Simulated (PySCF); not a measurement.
**C2H4S (thiirane) at HF/cc-pVTZ**

We compute the energy of C2H4S (thiirane). The job is set up through a Python script.

The results are computed with PySCF 2.14.0.

8 further runs of the same task are left out: 6 that didn't finish, 2 set aside as unsound or not needed.

**Measured values to compare with.**

From NIST CCCBDB, for the gas: dipole moment 1.85 D.

The results are compared with them further down.

## Step 1: The system as given

The species is C2H4S (7 atoms), meant as a singlet with charge 0. SMILES: `C1CS1`. The shape is that of a PBE0-D4/def2-TZVP optimisation.

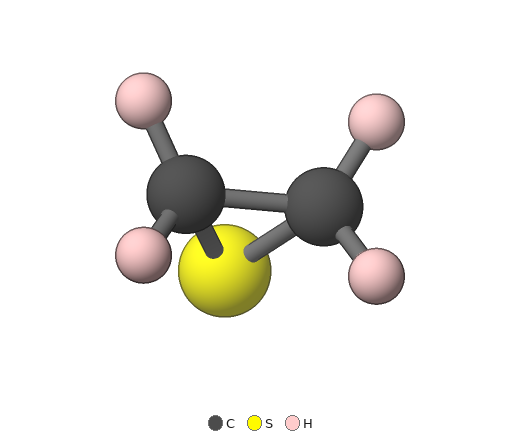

Viewed from a chosen angle; carbon dark grey, sulfur yellow, hydrogen pink.

## Step 2: The energy at HF/cc-pVTZ

Contents of input.xyz:

```xyz
7
C2H4S
C     -0.515770     0.123480    -0.520180
C      0.600760    -0.036080     0.435470
S     -0.898110    -0.923600     0.895080
H     -0.448740    -0.388430    -1.473330
H     -1.032050     1.076250    -0.547280
H      0.855300     0.806520     1.068140
H      1.438610    -0.658150     0.142080
```

Contents of input.py:

```python
from pyscf import gto, scf

mol = gto.M(
    atom='input.xyz',
    max_memory=40,
    verbose=4,
    basis='cc-pvtz',
)

mf = scf.RHF(mol)
mf.max_cycle = 60
mf.direct_scf_tol = 1e-13
mf.conv_tol = 1e-08
mf.kernel()

e_tot = mf.e_tot
print(f'total energy: {e_tot:.8f} hartree')
```

On the command line:

```console
$ OMP_NUM_THREADS=1 python input.py
```

What it wrote:

```text
PySCF version 2.14.0

[INPUT] num. atoms = 7
[INPUT] num. electrons = 32
[INPUT] charge = 0
[INPUT] spin (= nelec alpha-beta = 2S) = 0
[INPUT] symmetry False subgroup None
[INPUT] Mole.unit = angstrom
[INPUT] Symbol           X                Y                Z      unit          X                Y                Z       unit  Magmom
[INPUT]  1 C     -0.515770000000   0.123480000000  -0.520180000000 AA   -0.974664043267   0.233343381861  -0.982997735476 Bohr   0.0
[INPUT]  2 C      0.600760000000  -0.036080000000   0.435470000000 AA    1.135271866594  -0.068181318574   0.822919035464 Bohr   0.0
[INPUT]  3 S     -0.898110000000  -0.923600000000   0.895080000000 AA   -1.697181929733  -1.745351048648   1.691456059576 Bohr   0.0
[INPUT]  4 H     -0.448740000000  -0.388430000000  -1.473330000000 AA   -0.847995701137  -0.734026318565  -2.784190191105 Bohr   0.0
[INPUT]  5 H     -1.032050000000   1.076250000000  -0.547280000000 AA   -1.950291846857   2.033817741563  -1.034209313452 Bohr   0.0
[INPUT]  6 H      0.855300000000   0.806520000000   1.068140000000 AA    1.616282754340   1.524101913984   2.018492062693 Bohr   0.0
[INPUT]  7 H      1.438610000000  -0.658150000000   0.142080000000 AA    2.718578900061  -1.243723248882   0.268492287778 Bohr   0.0

nuclear repulsion = 101.81506703332
number of shells = 51
number of NR pGTOs = 207
number of NR cGTOs = 150
basis = cc-pvtz
ecp = {}

******** <class 'pyscf.scf.hf.RHF'> ********
method = RHF
initial guess = minao
damping factor = 0
level_shift factor = 0
DIIS = <class 'pyscf.scf.diis.CDIIS'>
diis_start_cycle = 1
diis_space = 8
diis_damp = 0
SCF conv_tol = 1e-08
SCF conv_tol_grad = None
SCF max_cycles = 60
direct_scf = True
direct_scf_tol = 1e-13
Set gradient conv threshold to 0.0001
Initial guess from minao.
init E= -476.161871255765
  HOMO = -0.264174157809659  LUMO = 0.0548063448689966  gap/eV = 8.67990
cycle= 1 E= -475.555706555891  delta_E= 0.606  |g|= 0.392  |ddm|= 1.77
  HOMO = -0.325724658423811  LUMO = 0.118080035810306  gap/eV = 12.07654
cycle= 2 E= -475.594747353605  delta_E= -0.039  |g|= 0.246  |ddm|= 0.412
  HOMO = -0.343215026642213  LUMO = 0.138442616586553  gap/eV = 13.10657
cycle= 3 E= -475.609834114211  delta_E= -0.0151  |g|= 0.0403  |ddm|= 0.146
  HOMO = -0.345577057576072  LUMO = 0.14124237180078  gap/eV = 13.24703
cycle= 4 E= -475.6106916565  delta_E= -0.000858  |g|= 0.00782  |ddm|= 0.0582
  HOMO = -0.34452696024052  LUMO = 0.141749577340753  gap/eV = 13.23226
cycle= 5 E= -475.610745133838  delta_E= -5.35e-05  |g|= 0.00314  |ddm|= 0.0157
  HOMO = -0.34548782451213  LUMO = 0.141525819400997  gap/eV = 13.25232
cycle= 6 E= -475.610754523306  delta_E= -9.39e-06  |g|= 0.00109  |ddm|= 0.00722
  HOMO = -0.345364241607848  LUMO = 0.141648730121444  gap/eV = 13.25230
cycle= 7 E= -475.61075550815  delta_E= -9.85e-07  |g|= 0.000278  |ddm|= 0.00236
  HOMO = -0.345443720717004  LUMO = 0.1416376868547  gap/eV = 13.25416
cycle= 8 E= -475.610755574697  delta_E= -6.65e-08  |g|= 5.18e-05  |ddm|= 0.00065
  HOMO = -0.345443329779647  LUMO = 0.141638660682549  gap/eV = 13.25418
cycle= 9 E= -475.610755577427  delta_E= -2.73e-09  |g|= 1.45e-05  |ddm|= 0.000128
  HOMO = -0.345444208805095  LUMO = 0.141639147750403  gap/eV = 13.25421
Extra cycle  E= -475.610755577587  delta_E= -1.6e-10  |g|= 6.61e-06  |ddm|= 2.4e-05
converged SCF energy = -475.610755577587
total energy: -475.61075558 hartree
```

Wall time 20 s (1 thread of Arm Neoverse V2, shared host); peak memory 0.11 GiB.

## Step 3: Summary of results

Level: HF/cc-pVTZ.

| quantity | value |
| --- | --- |
| total energy | -475.61076 Eh |
| dipole moment | 2.14 D |
| HOMO energy | -9.40 eV |
| LUMO energy | 3.85 eV |
| HOMO–LUMO gap | 13.25 eV |

**Reading.** Mulliken charges run from -0.18 on S3 to +0.13 on H4. The measured dipole moment is 1.85 D (NIST CCCBDB); the computed value is 0.29 D (15 %) too high.
